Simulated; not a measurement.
# Charge state −1 of V_O (site 1) in ZnP2O6 (C2/c)

Aim: the structure, spin and electronic states of V_O (site 1) in ZnP2O6 (C2/c) with charge −1. The model is a cell of 72 host atoms with 1 O taken out.

Calculated with an electronic-structure code; plane-wave PAW DFT, PBEsol and LDA; relaxation and single points of a defect supercell at fixed charge in a uniform background.

## Step 1: Set-up

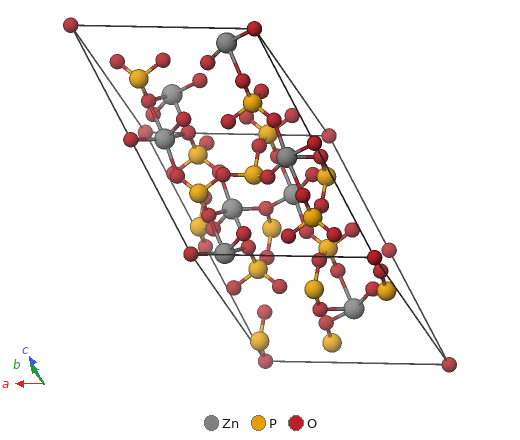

The cell as given, from a free direction (zinc grey, phosphorus orange, oxygen red). Bonds to atoms that aren't drawn are left out. Some periodic images of atoms are drawn too.

The cell holds 71 atoms: 8 Zn, 16 P and 47 O. Cell: a = 10.196 Å, b = 9.464 Å, c = 13.214 Å, α = 50.2°, β = 61.9°, γ = 84.4°. It derives from ZnP2O6 (space group C2/c). Nearest the centre at fractional (0.479, 0.676, 0.447): P13 at 1.51 Å, Zn6 at 2.04 Å, Zn3 at 2.22 Å, O50 at 2.54 Å, O61 at 2.55 Å, O29 at 2.59 Å, O67 at 2.75 Å, O69 at 2.81 Å. The cell carries charge −1.

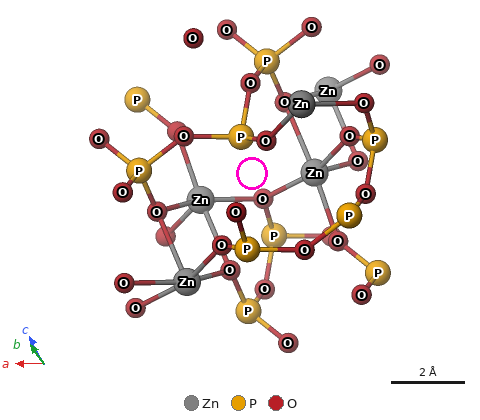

The atoms within 5 Å of the centre. A ring marks the centre wherever it is empty. Bonds to atoms that aren't drawn are left out.

The host's dielectric constants go in as inputs: (2.92, 3.00, 2.95) for the electrons alone, principal values (6.01, 7.97, 7.97) with the ions, from a response run on this crystal (DFPT, PBEsol) at that run's own cell.

The cell's shortest repeat is 9.5 Å.

The run is spin-polarised, with the moment locked to 1 μB.

## Step 2: Geometry, PBEsol

Each atom starts 0.05 Å or so off its site in a random direction. Forces are taken at one point at (¼, ¼, ¼). The cell holds 1 electron more than the neutral one, with a uniform background that keeps it neutral on the whole. The electron count is odd, so at least one spin is unpaired; this run locks the moment at 1 μB.

qm1_M1.relax/input.yaml

```yaml
crystal:
  lattice:
    - [-1.57311879, 8.88955154, 4.73855647]
    - [8.20324943, 0.0, 4.7203215]
    - [9.77636822, 8.88955154, -0.01823498]
  atoms:
    - { symbol: Zn, position: [0.18413438, 0.06586562, 0.43413438] }
    - { symbol: Zn, position: [0.18413438, 0.06586562, 0.93413438] }
    - { symbol: Zn, position: [0.68413438, 0.56586562, 0.43413438] }
    - { symbol: Zn, position: [0.68413438, 0.56586562, 0.93413438] }
    - { symbol: Zn, position: [0.31586562, 0.43413438, 0.06586562] }
    - { symbol: Zn, position: [0.31586562, 0.43413438, 0.56586562] }
    - { symbol: Zn, position: [0.81586562, 0.93413438, 0.06586562] }
    - { symbol: Zn, position: [0.81586562, 0.93413438, 0.56586562] }
    - { symbol: P, position: [0.21996012, 0.02428816, 0.1899619] }
    - { symbol: P, position: [0.21996012, 0.02428816, 0.6899619] }
    - { symbol: P, position: [0.71996012, 0.52428816, 0.1899619] }
    - { symbol: P, position: [0.71996012, 0.52428816, 0.6899619] }
    - { symbol: P, position: [0.4399619, 0.81578982, 0.46996012] }
    - { symbol: P, position: [0.4399619, 0.81578982, 0.96996012] }
    - { symbol: P, position: [0.9399619, 0.31578982, 0.46996012] }
    - { symbol: P, position: [0.9399619, 0.31578982, 0.96996012] }
    - { symbol: P, position: [0.28003988, 0.47571184, 0.3100381] }
    - { symbol: P, position: [0.28003988, 0.47571184, 0.8100381] }
    - { symbol: P, position: [0.78003988, 0.97571184, 0.3100381] }
    - { symbol: P, position: [0.78003988, 0.97571184, 0.8100381] }
    - { symbol: P, position: [0.0600381, 0.68421018, 0.03003988] }
    - { symbol: P, position: [0.0600381, 0.68421018, 0.53003988] }
    - { symbol: P, position: [0.5600381, 0.18421018, 0.03003988] }
    - { symbol: P, position: [0.5600381, 0.18421018, 0.53003988] }
    - { symbol: O, position: [0.14922367, 0.0433204, 0.10707653] }
    - { symbol: O, position: [0.14922367, 0.0433204, 0.60707653] }
    - { symbol: O, position: [0.64922367, 0.5433204, 0.10707653] }
    - { symbol: O, position: [0.64922367, 0.5433204, 0.60707653] }
    - { symbol: O, position: [0.35707653, 0.95037941, 0.39922367] }
    - { symbol: O, position: [0.35707653, 0.95037941, 0.89922367] }
    - { symbol: O, position: [0.85707653, 0.45037941, 0.39922367] }
    - { symbol: O, position: [0.85707653, 0.45037941, 0.89922367] }
    - { symbol: O, position: [0.35077633, 0.4566796, 0.39292347] }
    - { symbol: O, position: [0.35077633, 0.4566796, 0.89292347] }
    - { symbol: O, position: [0.85077633, 0.9566796, 0.39292347] }
    - { symbol: O, position: [0.85077633, 0.9566796, 0.89292347] }
    - { symbol: O, position: [0.14292347, 0.54962059, 0.10077633] }
    - { symbol: O, position: [0.14292347, 0.54962059, 0.60077633] }
    - { symbol: O, position: [0.64292347, 0.04962059, 0.10077633] }
    - { symbol: O, position: [0.64292347, 0.04962059, 0.60077633] }
    - { symbol: O, position: [0.19737734, 0.14712822, 0.22947684] }
    - { symbol: O, position: [0.19737734, 0.14712822, 0.72947684] }
    - { symbol: O, position: [0.69737734, 0.64712822, 0.22947684] }
    - { symbol: O, position: [0.69737734, 0.64712822, 0.72947684] }
    - { symbol: O, position: [0.47947684, 0.6760176, 0.44737734] }
    - { symbol: O, position: [0.47947684, 0.6760176, 0.94737734] }
    - { symbol: O, position: [0.97947684, 0.1760176, 0.44737734] }
    - { symbol: O, position: [0.97947684, 0.1760176, 0.94737734] }
    - { symbol: O, position: [0.09663666, 0.44198595, 0.40989306] }
    - { symbol: O, position: [0.09663666, 0.44198595, 0.90989306] }
    - { symbol: O, position: [0.59663666, 0.94198595, 0.40989306] }
    - { symbol: O, position: [0.59663666, 0.94198595, 0.90989306] }
    - { symbol: O, position: [0.15989306, 0.80148433, 0.34663666] }
    - { symbol: O, position: [0.15989306, 0.80148433, 0.84663666] }
    - { symbol: O, position: [0.65989306, 0.30148433, 0.34663666] }
    - { symbol: O, position: [0.65989306, 0.30148433, 0.84663666] }
    - { symbol: O, position: [0.40336334, 0.05801405, 0.09010694] }
    - { symbol: O, position: [0.40336334, 0.05801405, 0.59010694] }
    - { symbol: O, position: [0.90336334, 0.55801405, 0.09010694] }
    - { symbol: O, position: [0.90336334, 0.55801405, 0.59010694] }
    - { symbol: O, position: [0.34010694, 0.69851567, 0.15336334] }
    - { symbol: O, position: [0.34010694, 0.69851567, 0.65336334] }
    - { symbol: O, position: [0.84010694, 0.19851567, 0.15336334] }
    - { symbol: O, position: [0.84010694, 0.19851567, 0.65336334] }
    - { symbol: O, position: [0.02052316, 0.8239824, 0.05262266] }
    - { symbol: O, position: [0.02052316, 0.8239824, 0.55262266] }
    - { symbol: O, position: [0.52052316, 0.3239824, 0.05262266] }
    - { symbol: O, position: [0.52052316, 0.3239824, 0.55262266] }
    - { symbol: O, position: [0.30262266, 0.35287178, 0.27052316] }
    - { symbol: O, position: [0.30262266, 0.35287178, 0.77052316] }
    - { symbol: O, position: [0.80262266, 0.85287178, 0.27052316] }
    - { symbol: O, position: [0.80262266, 0.85287178, 0.77052316] }
  supercell: [1, 1, 1]
  defects: [{ vacancy: 44 }]
total_charge: -1
basis:
  ecutwfc: 420
  xc_grid: 2
hamiltonian:
  xc: pbesol
kpoints:
  mp_grid: { grid: [1, 1, 1], shift: [0.25, 0.25, 0.25] }
magnetization:
  spin_polarized: true
  initial_magnetization: 1
  spin_locking: { lock_magnetization: hard }
scf:
  occupations: { method: fixed }
  max_iter: 100
output:
  forces: true
  charged_corrections:
    epsilon: [2.92, 3.0, 2.95]
    static_epsilon: [[6.07, 0.0, -0.33], [0.0, 7.97, 0.0], [-0.33, 0.0, 7.91]]
relax:
  f_tol: 0.02
  max_steps: 80
  random_displacement: { amplitude: 0.05, seed: 1268 }
checkpoint:
  write: "../qm1_M1.relax.run"
  compress: false
  write_wavefunctions: true
  write_every: 100000
```

Started as:

```bash
$ dft run input.yaml --threads 4 --pin off --max-ram 7536MiB --backend cpu --events-out ev --progress --plain --runs-dir out
```

Numbers of over 12 decimals in the logs are rounded to 6 here.

The program printed:

```text
[... repeated set-up lines and file paths are left out, and long positions are rounded to six places ...]
Engine: dft, aarch64-unknown-linux-gnu
Pseudopotentials: kind: paw
Pseudopotential: Zn, paw, valence charge 12, recommended cutoff 420 eV (normal), Zn.paw
Pseudopotential: P, paw, valence charge 5, recommended cutoff 420 eV (normal), P.paw
Pseudopotential: O, paw, valence charge 6, recommended cutoff 420 eV (normal), O.paw
Functional definition: PBEsol
  exchange = pbesol_x
  correlation = pbesol_c
Crystal: 71 atoms, lattice volume = 823.122 Å³
Basis set: ecut = 420 eV, 16069 PW (Γ), exchange–correlation on 144×128×180 points (8 copies of the dense FFT grid, shifted against one another)
Bands: 301, of which v1, the nominal top of the filled ones, is band 230 counted from 1 (229 counted from 0)
Symmetry: 1 space group operations
k-points: 1
Non-local potential: Zn, projectors of the file, l = 0: 2, l = 1: 2, l = 2: 3, l = 3: 1
Non-local potential: P, projectors of the file, l = 0: 2, l = 1: 2, l = 2: 2
Non-local potential: O, projectors of the file, l = 0: 2, l = 1: 2, l = 2: 1
PAW form: soft (Blöchl's): semilocal exchange-correlation on the pseudo side does not see the compensation charge
PAW frozen core: Zn, regenerated for the run's functional, and the local potential with it (the file was generated under x = pbe(κ = 0.804, μ = 0.219515), c = pbe(β = 0.066725))
PAW frozen core: P, regenerated for the run's functional, and the local potential with it (the file was generated under x = pbe(κ = 0.804, μ = 0.219515), c = pbe(β = 0.066725))
PAW frozen core: O, regenerated for the run's functional, and the local potential with it (the file was generated under x = pbe(κ = 0.804, μ = 0.219515), c = pbe(β = 0.066725))
PAW one-centre angular grid: Zn, 590 points (default); XC on 64 Gauss nodes
PAW one-centre angular grid: P, 110 points (default); XC on 64 Gauss nodes
PAW one-centre angular grid: O, 110 points (default); XC on 64 Gauss nodes
Initial density: superposition of atomic densities (chi_scale 0.1, normalization cell, long waves kept (reshape's long-wave potential 0.63 eV rms))
Starting moments: Σ|m| = 1 μB on 71 of 71 sites
Initial wavefunctions: pseudopotential atomic-orbital guess
Functional: x = pbesol(κ = 0.804, μ = 0.123457), c = pbesol(β = 0.046)
SCF iter   1: F=—  HF=-64500.092582 eV  |F-HF|=—  |Δ(HF+E_count)|=         —  Δρ=6.06e-2 (↑5.97e-2 ↓6.06e-2)  dr2=1.18e2  dr2_m=6.79e-2  M=1.000 μB ∫|m|=1.025 μB  β_m=0.30  ethr=3.10e-3  ⟨swp⟩=5.0  Hψ=2084  notcnv=0  defer=138
preconditioner: auto → Resta (q_TF=auto, 2.475 Å⁻¹)  ε∞=3.5  [insulator: Δε(μ)=0.736 eV  Ē_g=17.483 eV  n_scr=192 (ndim 8)  ℏωp=27.7 eV  f_vac=0.064  ε∞_Penn≈3.5]
spin=Collinear: Resta preconditioning applied to the charge; magnetization (m = ρ↑ − ρ↓) channel mixes plain (no charge-response kernel on spin).
SCF iter   2: F=—  HF=-64473.460538 eV  |F-HF|=—  |Δ(HF+E_count)|=    2.66e1  Δρ=3.32e-2 (↑3.25e-2 ↓3.32e-2)  dr2=3.77e1  dr2_m=2.22e-2  M=1.000 μB ∫|m|=1.023 μB  β_m=0.45  ethr=3.10e-3  ⟨swp⟩=3.0  Hψ=1070  notcnv=0  defer=139
SCF iter   3: F=—  HF=-64462.374116 eV  |F-HF|=—  |Δ(HF+E_count)|=    1.11e1  Δρ=1.16e-2 (↑1.13e-2 ↓1.16e-2)  dr2=3.61e0  dr2_m=6.37e-3  M=1.000 μB ∫|m|=1.050 μB  β_m=0.58  ethr=3.10e-3  ⟨swp⟩=4.0  Hψ=1282  notcnv=0  defer=138
SCF iter   4: F=—  HF=-64461.347643 eV  |F-HF|=—  |Δ(HF+E_count)|=    1.03e0  Δρ=3.20e-3 (↑3.08e-3 ↓3.20e-3)  dr2=2.27e-1  dr2_m=6.82e-4  M=1.000 μB ∫|m|=1.053 μB  β_m=0.68  ethr=7.86e-4  ⟨swp⟩=4.0  Hψ=1054  notcnv=0  defer=139
SCF iter   5: F=—  HF=-64461.392961 eV  |F-HF|=—  |Δ(HF+E_count)|=   4.53e-2  Δρ=1.16e-3 (↑1.13e-3 ↓1.16e-3)  dr2=4.43e-2  dr2_m=9.36e-5  M=1.000 μB ∫|m|=1.059 μB  β_m=0.69  ethr=4.95e-5  ⟨swp⟩=4.0  Hψ=1124  notcnv=0  defer=139
SCF iter   6: F=—  HF=-64461.392608 eV  |F-HF|=—  |Δ(HF+E_count)|=   3.53e-4  Δρ=6.04e-4 (↑6.04e-4 ↓5.80e-4)  dr2=9.71e-3  dr2_m=9.64e-6  M=1.000 μB ∫|m|=1.059 μB  β_m=0.68  ethr=9.66e-6  ⟨swp⟩=3.5  Hψ=909  notcnv=0  defer=139
SCF iter   7: F=—  HF=-64461.393482 eV  |F-HF|=—  |Δ(HF+E_count)|=   8.74e-4  Δρ=2.08e-4 (↑2.08e-4 ↓1.99e-4)  dr2=1.20e-3  dr2_m=1.65e-6  M=1.000 μB ∫|m|=1.058 μB  β_m=0.72  ethr=2.11e-6  ⟨swp⟩=2.5  Hψ=922  notcnv=0  defer=139
SCF iter   8: F=—  HF=-64461.394384 eV  |F-HF|=—  |Δ(HF+E_count)|=   9.02e-4  Δρ=1.09e-4 (↑1.09e-4 ↓1.06e-4)  dr2=3.74e-4  dr2_m=5.80e-7  M=1.000 μB ∫|m|=1.058 μB  β_m=0.73  ethr=2.62e-7  ⟨swp⟩=3.0  Hψ=1051  notcnv=0  defer=139
SCF iter   9: F=—  HF=-64461.394713 eV  |F-HF|=—  |Δ(HF+E_count)|=   3.29e-4  Δρ=3.68e-5 (↑3.68e-5 ↓3.66e-5)  dr2=4.88e-5  dr2_m=5.37e-8  M=1.000 μB ∫|m|=1.058 μB  β_m=0.75  ethr=8.14e-8  ⟨swp⟩=2.5  Hψ=839  notcnv=0  defer=139
SCF iter  10: F=—  HF=-64461.394777 eV  |F-HF|=—  |Δ(HF+E_count)|=   6.37e-5  Δρ=2.50e-5 (↑2.46e-5 ↓2.50e-5)  dr2=1.60e-5  dr2_m=1.76e-8  M=1.000 μB ∫|m|=1.058 μB  β_m=0.64  ethr=2.18e-9  ⟨swp⟩=5.5  Hψ=1971  notcnv=0
SCF iter  11: F=-64461.394783 eV  HF=-64461.394779 eV  |F-HF|=3.45e-6  |Δ(HF+E_count)|=   2.67e-6  Δρ=7.52e-6 (↑7.52e-6 ↓7.21e-6)  dr2=1.80e-6  dr2_m=6.20e-9  M=1.000 μB ∫|m|=1.058 μB  ethr=2.18e-9  ⟨swp⟩=4.5  Hψ=1776  notcnv=0
SCF 1 converged in 11 iterations: F = -64461.394783 eV  dr2 = 1.80e-6
[...]
relax step  19: F+E_penalty+E_count = -64464.55026415 eV  Δ(F+E_penalty+E_count) = -4.521e-3 eV  max|allowed force component| = 8.392e-2 eV/Å  Δτ_max = 0.0292 Å  (9 SCF iters, accepted)
relax step  20: F+E_penalty+E_count = -64464.55004288 eV  Δ(F+E_penalty+E_count) = +2.213e-4 eV  max|allowed force component| = 9.333e-2 eV/Å  Δτ_max = 0.0199 Å  (7 SCF iters, dr2 threshold 1.37e-6 eV, rejected (line search))
relax step  21: F+E_penalty+E_count = -64464.55191572 eV  Δ(F+E_penalty+E_count) = -1.652e-3 eV  max|allowed force component| = 4.395e-2 eV/Å  Δτ_max = 0.0098 Å  (8 SCF iters, accepted)
relax step  22: F+E_penalty+E_count = -64464.54576140 eV  Δ(F+E_penalty+E_count) = +6.154e-3 eV  max|allowed force component| = 1.062e-1 eV/Å  Δτ_max = 0.0305 Å  (8 SCF iters, dr2 threshold 5.30e-7 eV, rejected (line search))
[...]
relax step  23: F+E_penalty+E_count = -64464.55250974 eV  Δ(F+E_penalty+E_count) = -5.940e-4 eV  max|allowed force component| = 1.786e-2 eV/Å  Δτ_max = 0.0101 Å  (9 SCF iters, accepted)
NSCF: frozen V_eff on 1 k-points
the band table was solved once a step of the walk had ended and its energy, with any forces and stress, was formed, with the checks that follow a solve (2866 applications of the Hamiltonian). They found nothing against the state; [...]
SCF converged after 9 iterations
Stability checked in part: among states of this total moment the steps that led to this state did not find it unstable. No probe was made; neither looks for a lower state of another moment (fixed_total_moment; see scf.lower_state_search)
Magnetization: 1.0000 μB (230.0000 up, 229.0000 down)
Absolute magnetization: 1.0616 μB (∫|ρ↑−ρ↓|, with the PAW one-centre terms)
Spin contamination: 0.0019 ħ² per cell (⟨S²⟩ above its minimum at these occupations)
Per-site moments (μB) at R_I (Å): [(0.00109628, 0.812085), (0.000335127, 0.814701), (0.00113497, 0.817123), [... 68 left out ...]
Free energy (F): -64464.552510 eV
Harris-Foulkes:  -64464.552510 eV  (|F-HF|=6.37e-9)
Internal energy: -64464.552510 eV  (E = F + TS)
E sigma→0 (E₀):  -64464.552510 eV
Fermi energy:    8.066136 (↑ 8.066136, ↓ 4.826465) eV
--- Per-component energies (eV) ---
  E_band       = -1145.862526
  E_kinetic    = 10625.800643
  E_local      = -37896.101825  (includes V_loc(G=0)·N_el)
  E_nonlocal   = 7760.672395
  E_hartree    = 14640.754765
  E_xc         = -5508.873559
  E_vxc        = -5816.059424  (∫ρ·V_xc dr)
  E_paw        = -30438.538444  (= ΣΔE_a)
  E_vpaw       = -5101.799418  (= ΣTr[D̂ρ^β])
  E_aug_tail   = 0.114334  (compensation charges beyond the density's cutoff)
  E_ewald      = -23657.155727
  E_core_change = 8.774908  (= ΣΔE_core)
  E_smearing   = -0.000000  (= −TS)
  E_closure    = -0.000000  (closes the sum)
  E_deformation_potential = -12.681228  (in the stress; not in F)
  Σ components = -64464.552510   (vs F -64464.552510, Δ=0.00e0)
--- Forces (eV/Å), atoms counted from 1 ---
  atom   1  Zn    -0.00253794     0.00022324     0.00279337
  atom   2  Zn    -0.00389831    -0.00084275    -0.00246376
  atom   3  Zn     0.00085439    -0.00291079     0.00298183
  [... 2 atoms left out ...]
  atom   6  Zn     0.00228082     0.00385226     0.00758545
  [... 6 atoms left out ...]
  atom  13  P      0.00095020    -0.01731105    -0.00415140
  [... 15 atoms left out ...]
  atom  29  O     -0.00208288     0.00551681    -0.00261776
  [... 13 atoms left out ...]
  atom  43  O      0.00817417     0.00394221     0.00349398
  [... 6 atoms left out ...]
  atom  50  O      0.00615808    -0.00986234    -0.01274930
  [... 10 atoms left out ...]
  atom  61  O      0.00265538     0.00566363     0.00403162
  [... 5 atoms left out ...]
  atom  67  O      0.00889959     0.00047375     0.00543897
  [... 1 atom left out ...]
  atom  69  O     -0.00585482    -0.00372763    -0.00106472
  atom  70  O      0.00401449     0.00212013    -0.00062530
  [... 1 atom left out ...]
  max |Σ_I F_I| component: 5.64e-5 eV/Å
--- Charged-cell corrections in eV (Makov–Payne, q = -1.000 e, ε = [[6.070, 0.000, -0.330], [0.000, 7.970, 0.000], [-0.330, 0.000, 7.910]]) ---
  F (periodic)     = -64464.552510  (uncorrected; the corrections below are reported, never added to it)
  E_corr1          = +0.301573  (monopole, q²α_M/2ε̄L, of the cell on which ε is isotropic)
  F Makov-Payne    = -64464.250936  (F + E_corr1; no measured alignment; for a localised charge, not one spread in a band: unchecked)
  no potential alignment in this run, which stands beside a crystal: run the host's input off dft write-host-input, and read the two finished runs by dft place-levels (neither reads a slab, a wire or a sheet, whose cell leaves a vacuum)
--- Band table (eV) ---
  k-point 0 ↑: bands = ["-17.5139", "-17.4147", "-17.3605", "-17.0790", [... 293 left out ...] "15.2772", "15.3386", "15.3765", "15.4492"]
  k-point 0 ↓: bands = ["-17.5129", "-17.4132", "-17.3585", "-17.0779", [... 293 left out ...] "15.3094", "15.3583", "15.4018", "15.4681"]
--- Relaxed structure (23 steps of the walk, 18 accepted, 0 SCFs on fresh bases) ---
  F+E_penalty+E_count = -64464.55250974 eV   max|allowed force component| = 1.786e-2 eV/Å
  atoms:
    - { symbol: Zn, position: [0.197827, 0.050683, 0.435163] }
    - { symbol: Zn, position: [0.184657, 0.069247, 0.932507] }
    - { symbol: Zn, position: [0.698706, 0.573745, 0.429632] }
    [... 2 atoms left out ...]
    - { symbol: Zn, position: [0.314649, 0.457445, 0.559481] }
    [... 6 atoms left out ...]
    - { symbol: P, position: [0.430968, 0.768962, 0.466715] }
    [... 15 atoms left out ...]
    - { symbol: O, position: [0.347958, 0.917766, 0.397704] }
    [... 13 atoms left out ...]
    - { symbol: O, position: [0.699499, 0.652902, 0.228378] }
    [... 6 atoms left out ...]
    - { symbol: O, position: [0.602272, 0.967220, 0.406060] }
    [... 10 atoms left out ...]
    - { symbol: O, position: [0.343457, 0.691191, 0.647443] }
    [... 5 atoms left out ...]
    - { symbol: O, position: [0.530845, 0.336220, 0.547359] }
    [... 1 atom left out ...]
    - { symbol: O, position: [0.303136, 0.345127, 0.776789] }
    - { symbol: O, position: [0.793913, 0.857559, 0.273894] }
    [... 1 atom left out ...]
```

Wall time 7.5 min (4 threads of Arm Neoverse V2, shared host); peak memory 2.8 GiB; 29 min of CPU time.

(Continued in part 2 of 2.)

[Logs are printed without paths, hosts, clocks, repeated set-up lines and the standing remarks that a program may print on its own settings, such as how far it seeks lower states.]

[Hosts, paths, dates, database ids (printed as entryN), source tags and the programs' standing remarks are cut or masked in the printed files.]

[A defect's name tells the site on which it was built; relaxed atoms can leave that site.]

[For some hosts the program warned that the k-mesh of the response run may be too coarse for force constants and the static dielectric constant; such warnings are not shown here.]
